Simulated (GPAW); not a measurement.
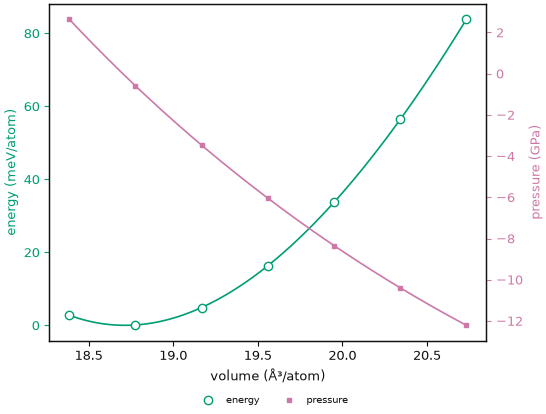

Computed with GPAW 26.7.0: PAW DFT in plane waves, on a grid or in atomic orbitals, no spin polarisation; energies at scaled volumes of the given cell, shape and fractions fixed, counted from the fit's minimum, third-order Birch-Murnaghan fit. Level: LDA.

- k mesh: 6×6×2
- occupations: Fermi–Dirac
- smearing width: 0.05 eV
- potentials: GPAW PAW data sets (gpaw data 1.2.1)
- wave cutoff: 600 eV
- program settings: basis pw

Cell as given: a = 3.217 Å, b = 3.217 Å, c = 13.092 Å, α = 90.00°, β = 90.00°, γ = 120.00°; 6 atoms.

**Figure.** Energy and pressure against volume for Mo₂SeS₃, space group P3m1 (No. 156).

A third-order Birch–Murnaghan fit gives V0 = 18.71 Å³/atom, B0 = 148 GPa and B′ = 4.4. The energy is 2.75 meV/atom at volume 18.39 Å³/atom and 83.85 meV/atom at 20.73 Å³/atom; the lowest computed point is at volume 18.78 Å³/atom (0.10 meV/atom). The pressure falls from 2.64 GPa at volume 18.39 Å³/atom to −12.21 GPa at 20.73 Å³/atom, and changes sign near 18.71 Å³/atom.

Note: shape and atomic fractions are frozen while scaling, which makes layered, chain and framework solids too stiff.

Input file:
```
from ase import Atoms
from ase.eos import EquationOfState
from ase.io import Trajectory
from ase.units import GPa
from gpaw import GPAW, PW

atoms = Atoms(['Mo', 'Mo', 'Se', 'S', 'S', 'S'],
              cell=[[3.2172830351, 0.0, 0.0],
                    [-1.6086415176, 2.7862488396, 0.0],
                    [0.0, 0.0, 13.09156565]],
              scaled_positions=[[0.0, 0.0, 0.25673034],
                                [0.3333333333, 0.6666666667, 0.74771524],
                                [0.3333333333, 0.6666666667, 0.12666645],
                                [0.3333333333, 0.6666666667, 0.37352606],
                                [0.0, 0.0, 0.62991674],
                                [0.0, 0.0, 0.86544516]],
              pbc=True)

traj = Trajectory('eos.traj', 'w')
volumes, energies = [], []
for x in [0.94, 0.96, 0.98, 1.0, 1.02, 1.04, 1.06]:
    a = atoms.copy()
    a.set_cell(atoms.cell * x**(1 / 3), scale_atoms=True)
    calc = GPAW(mode=PW(600),
                xc='LDA',
                kpts={'size': (6, 6, 2), 'gamma': True},
                occupations={'name': 'fermi-dirac', 'width': 0.05},
                nbands=46,
                convergence={'density': 1e-05, 'energy': 1e-05},
                maxiter=150,
                txt=f'eos-{x:.2f}.txt')
    a.calc = calc
    energies.append(a.get_potential_energy(force_consistent=True))
    volumes.append(a.get_volume())
    p = -a.get_stress()[:3].mean() / GPa
    calc.write(f'eos-{x:.2f}.gpw')
    traj.write(a)
    print(f'{x:.2f} {volumes[-1]:10.4f} A^3 {energies[-1]:14.6f} eV {p:9.3f} GPa', flush=True)

v0, e0, B = EquationOfState(volumes, energies, eos='birchmurnaghan').fit()
print(f'V0 = {v0:.4f} A^3, E0 = {e0:.6f} eV, B0 = {B / GPa:.2f} GPa')
```

Run as:
```bash
OMP_NUM_THREADS=1 python run.py
```

The LDA equation of state behind this (6 atoms in its input) took 6.9 min on one thread of Arm Neoverse V1. The host was shared, so the time is rough.
